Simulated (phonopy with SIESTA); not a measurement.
# Atomic motion in the optical modes of BaF₂

Frankdicksonite (BaF₂), cubic, space group Fm3̄m (No. 225); a = 6.260 Å. Drawn are two of the zone-centre modes. The arrows give direction and relative size of each atom's displacement. Modes computed with PBE in SIESTA and phonopy from the forces in 1 × 1 × 1 supercells with displaced atoms (6 × 6 × 6 k-points for the unit cell).

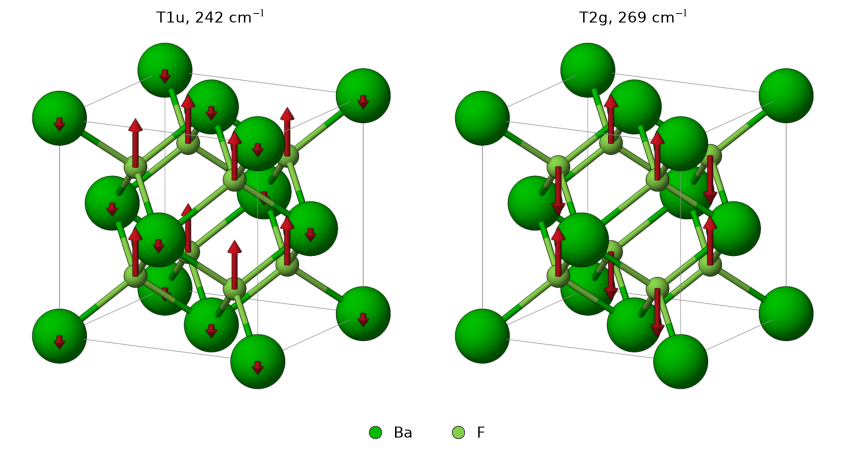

The T1u mode at 242 cm⁻¹ is threefold, so the motion can also point elsewhere; in it F has 78 % of the kinetic energy. The T2g mode at 269 cm⁻¹ is threefold, so the motion can also point elsewhere; in it the Ba atom stays at rest and the F atoms move.

Measured cost: 49 s on 2 threads of Arm Neoverse V2, shared host (SIESTA, forces on displaced supercells, PBE, BaF2, 3 atoms, k-mesh 6×6×6, basis TZP, supercell 1×1×1).
